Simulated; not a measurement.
Run report: CH₄OSe, single-point calculation

CH₄OSe, computed with RHF-CCSD(T), frozen core/def2-TZVPP.

The geometry comes from this level: PBE0-D4/def2-TZVP.

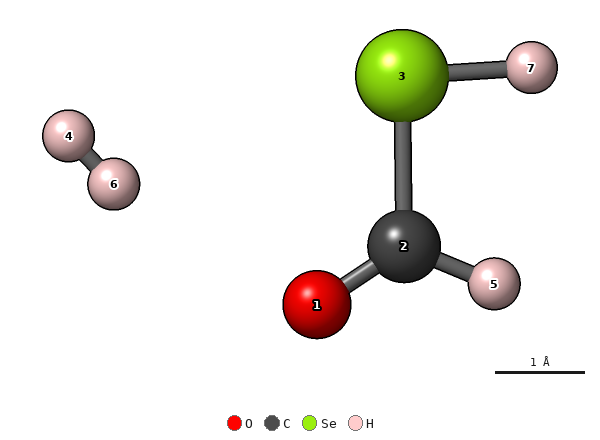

**Figure 1.** The input geometry (ball-and-stick view, seen on its broad side; atoms are numbered from 1 in the order of the input).

### The input
```yaml
crystal:
  periodic: [false, false, false]
  atoms:
    - {symbol: O, position_ang: [-1.135695, 0.453357, 0.205830]}
    - {symbol: C, position_ang: [-0.446674, -0.515835, 0.246831]}
    - {symbol: Se, position_ang: [1.475674, -0.447207, 0.141959]}
    - {symbol: H, position_ang: [0.680567, 3.322664, 0.004339]}
    - {symbol: H, position_ang: [-0.838262, -1.543525, 0.348352]}
    - {symbol: H, position_ang: [0.152467, 2.795149, 0.043232]}
    - {symbol: H, position_ang: [1.615957, -1.905313, 0.249962]}
basis:
  gaussian: {orbitals: def2-TZVPP}
correlation: {method: ccsd_t}
```

Launched with:
```bash
dft run in.yaml --threads 2 --pin off --events-out ev --progress --plain --max-ram 4352MiB
```

### The program's output
```
Functional definition: HF
  name "HF"
  cite "Fock, Z. Phys. 61, 126 (1930) doi:10.1007/BF01340294"
  parent pbe
  exchange = exact_x
  correlation = 0
1023 factors; integrals over basis functions are off by at most 1.1e-3 eV
mean field evaluation 1: about -68430.6880 eV, gradient 3.6e1 eV
mean field evaluation 2: about -68430.8716 eV, gradient 3.6e1 eV
mean field evaluation 4: about -68433.8629 eV, gradient 3.3e0 eV
mean field evaluation 8: about -68433.9506 eV, gradient 5.6e-1 eV
mean field evaluation 16: about -68433.9544 eV, gradient 2.5e-6 eV
mean field -68433.95442177 eV, -2514.9014387999 hartree, gradient 2.5e-6 eV, S^2 0.000000; 0 other end points of the search recorded, 0 dependent functions left out
11 core orbitals not correlated: weight in the atoms' cores, before any rotation towards them, 1.000 or more for the frozen orbitals, at most 0.000 for the correlated occupied ones
reference -68433.95442177 eV, -2514.9014387999 hartree; 15, 15 occupied and 140, 140 virtual orbitals, 1023 factors
second order -18.94327360 eV of doubles, -0.00000000 eV of singles
cycle   1  -18.74012596 eV  change    2.0e-1 eV  update   1.1e-1
cycle   2  -19.30113700 eV  change   -5.6e-1 eV  update   3.7e-2
cycle   3  -19.44699848 eV  change   -1.5e-1 eV  update   2.0e-2
cycle   4  -19.42988472 eV  change    1.7e-2 eV  update   5.8e-3
cycle   5  -19.42787647 eV  change    2.0e-3 eV  update   2.9e-3
cycle   6  -19.42938543 eV  change   -1.5e-3 eV  update   1.2e-3
cycle   7  -19.42849940 eV  change    8.9e-4 eV  update   5.0e-4
cycle   8  -19.42841200 eV  change    8.7e-5 eV  update   1.8e-4
cycle   9  -19.42849364 eV  change   -8.2e-5 eV  update   6.9e-5
cycle  10  -19.42847409 eV  change    2.0e-5 eV  update   2.6e-5
```

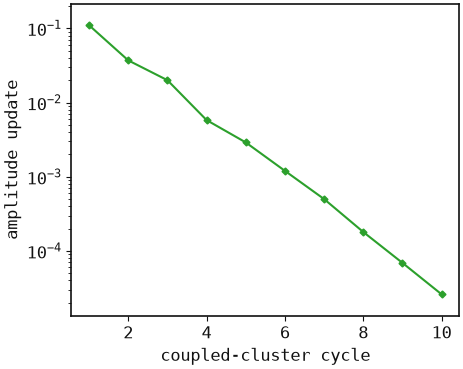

**Figure 2.** Convergence of the coupled-cluster equations: amplitude update against the coupled-cluster cycle. The residual falls at every step.

```
perturbative correction -0.79994472 eV, -0.0293974261 hartree
Total energy: -68454.18284058 eV, -2515.6448194796 hartree
```

### Results in brief

| quantity | value |
| --- | --- |
| outcome | converged |
| total energy | −68454.1828 eV |
| mean-field energy | −68433.9544 eV |
| CCSD correlation | −19.4285 eV |
| (T) correction | −0.7999 eV |
| T1 diagnostic | 0.014 |
| SCF solution under orbital rotations | stable |
| hardware | 2 threads of AMD EPYC, 15 GiB of memory available, shared host |
| wall time | 30 s (CPU time 59 s) |
| peak memory | 1.4 GiB |
